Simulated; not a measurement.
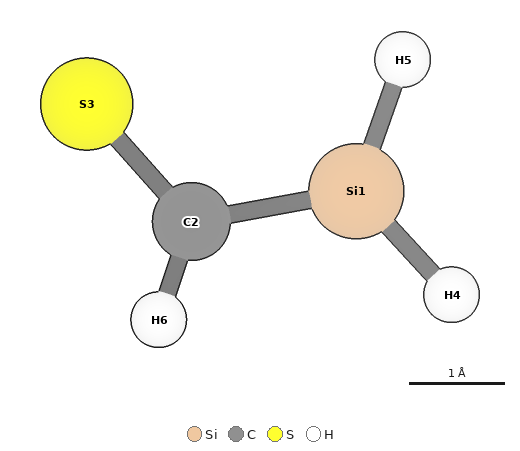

**Figure 1.** The structure (ball-and-stick view, seen on its broad side; atoms are numbered from 1 in the order of the input). Bond lengths as drawn: C–H 1.09 Å, C–S 1.66 Å, C–Si 1.77 Å and H–Si 1.47 to 1.48 Å.

## Run report: CH$_{3}$SSi, single-point calculation

The run: single-point calculation of CH$_{3}$SSi, multiplicity 2. Method and program: UHF-CCSD(T), frozen core/def2-TZVPP.

The geometry is a minimum found at another level. The geometry comes from this level: PBE0-D4/def2-TZVP.

Input
```yaml
crystal:
  periodic: [false, false, false]
  atoms:
    - {symbol: Si, position_ang: [-0.501140, -0.090565, -0.701449]}
    - {symbol: C, position_ang: [0.605652, -0.039466, 0.680894]}
    - {symbol: S, position_ang: [0.483917, 1.142202, 1.835588]}
    - {symbol: H, position_ang: [-0.413964, -1.138647, -1.743267]}
    - {symbol: H, position_ang: [-1.554755, 0.930130, -0.839483]}
    - {symbol: H, position_ang: [1.380291, -0.803654, 0.767707]}
basis:
  gaussian: {orbitals: def2-TZVPP}
magnetization: {spin_polarized: true, initial_magnetization: 1}
correlation: {method: ccsd_t}
scf: {omitted_lower_state_checks: [cluster_reference]}
```

Machine: 2 threads of Arm Neoverse V2, 23 GiB of memory available, shared host.

Launch command:
```bash
dft run in.yaml --threads 2 --pin off --events-out ev --progress --plain --max-ram 4352MiB
```

Output
```
Functional definition: HF
  name "HF"
  cite "Fock, Z. Phys. 61, 126 (1930) doi:10.1007/BF01340294"
  parent pbe
  exchange = exact_x
  correlation = 0
these checks for a lower state are left out or cut short: cluster_reference
905 factors; integrals over basis functions are off by at most 8.8e-4 eV
mean field evaluation 1: about -19754.4129 eV, gradient 1.6e1 eV
mean field evaluation 2: about -19754.4183 eV, gradient 1.6e1 eV
mean field evaluation 4: about -19756.4006 eV, gradient 2.8e0 eV
mean field evaluation 8: about -19756.7326 eV, gradient 4.5e-1 eV
mean field evaluation 16: about -19756.7461 eV, gradient 1.9e-6 eV
mean field evaluation 32: about -19754.5091 eV, gradient 5.9e0 eV
mean field -19756.74607008 eV, -726.0470264720 hartree, gradient 1.9e-6 eV, S^2 0.992996; 6 other end points of the search recorded, 0 dependent functions left out
11 core orbitals not correlated: weight in the atoms' cores, before any rotation towards them, 1.000 or more for the frozen orbitals, at most 0.000 for the correlated occupied ones
reference -19756.74607008 eV, -726.0470264720 hartree; 9, 8 occupied and 137, 138 virtual orbitals, 905 factors
second order -11.42781486 eV of doubles, -0.00000000 eV of singles
cycle   1  -12.13221652 eV  change   -7.0e-1 eV  update   1.1e-1
cycle   2  -12.60294938 eV  change   -4.7e-1 eV  update   4.3e-2
cycle   3  -12.73403056 eV  change   -1.3e-1 eV  update   3.1e-2
cycle   4  -12.75466023 eV  change   -2.1e-2 eV  update   1.7e-2
cycle   5  -12.75774950 eV  change   -3.1e-3 eV  update   5.6e-3
cycle   6  -12.76032640 eV  change   -2.6e-3 eV  update   2.3e-3
cycle   7  -12.76078524 eV  change   -4.6e-4 eV  update   1.0e-3
cycle   8  -12.76114861 eV  change   -3.6e-4 eV  update   6.9e-4
cycle   9  -12.76129578 eV  change   -1.5e-4 eV  update   4.4e-4
cycle  10  -12.76116722 eV  change    1.3e-4 eV  update   2.0e-4
cycle  11  -12.76126879 eV  change   -1.0e-4 eV  update   6.9e-5
cycle  12  -12.76129007 eV  change   -2.1e-5 eV  update   3.2e-5
cycle  13  -12.76129639 eV  change   -6.3e-6 eV  update   1.3e-5
```

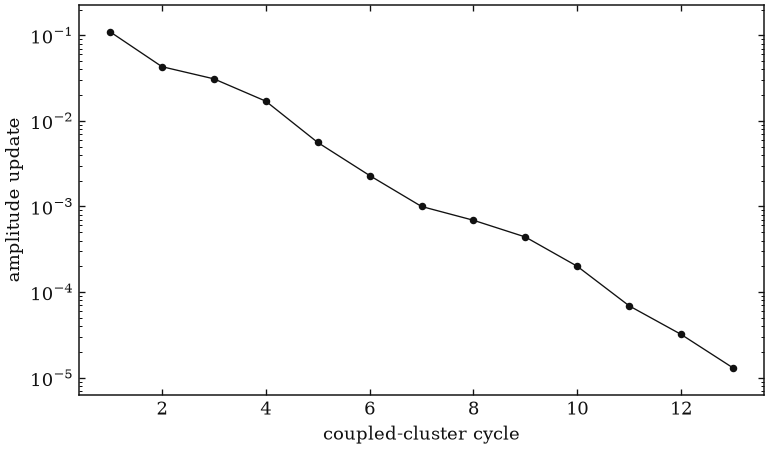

**Figure 2.** Convergence of the coupled-cluster equations: amplitude update against the coupled-cluster cycle. The residual falls at every step.

```
perturbative correction -0.63903812 eV, -0.0234842178 hartree
Total energy: -19770.14640459 eV, -726.5394796823 hartree
Checks for a lower state left out: cluster_reference
```

Summary

```json
{"quantity": "outcome", "value": "converged"}
{"quantity": "total energy", "value": "−19770.1464 eV"}
{"quantity": "mean-field energy", "value": "−19756.7461 eV"}
{"quantity": "CCSD correlation", "value": "−12.7613 eV"}
{"quantity": "(T) correction", "value": "−0.6390 eV"}
{"quantity": "T1 diagnostic", "value": "0.036"}
{"quantity": "⟨S²⟩", "value": "0.993"}
{"quantity": "SCF solution under orbital rotations", "value": "stable"}
{"quantity": "wall time", "value": "68 s (CPU time 2.2 min)"}
{"quantity": "peak memory", "value": "2.4 GiB"}
```

⟨S²⟩ is 0.99 against 0.75 for a pure state: the solution is spin-contaminated.
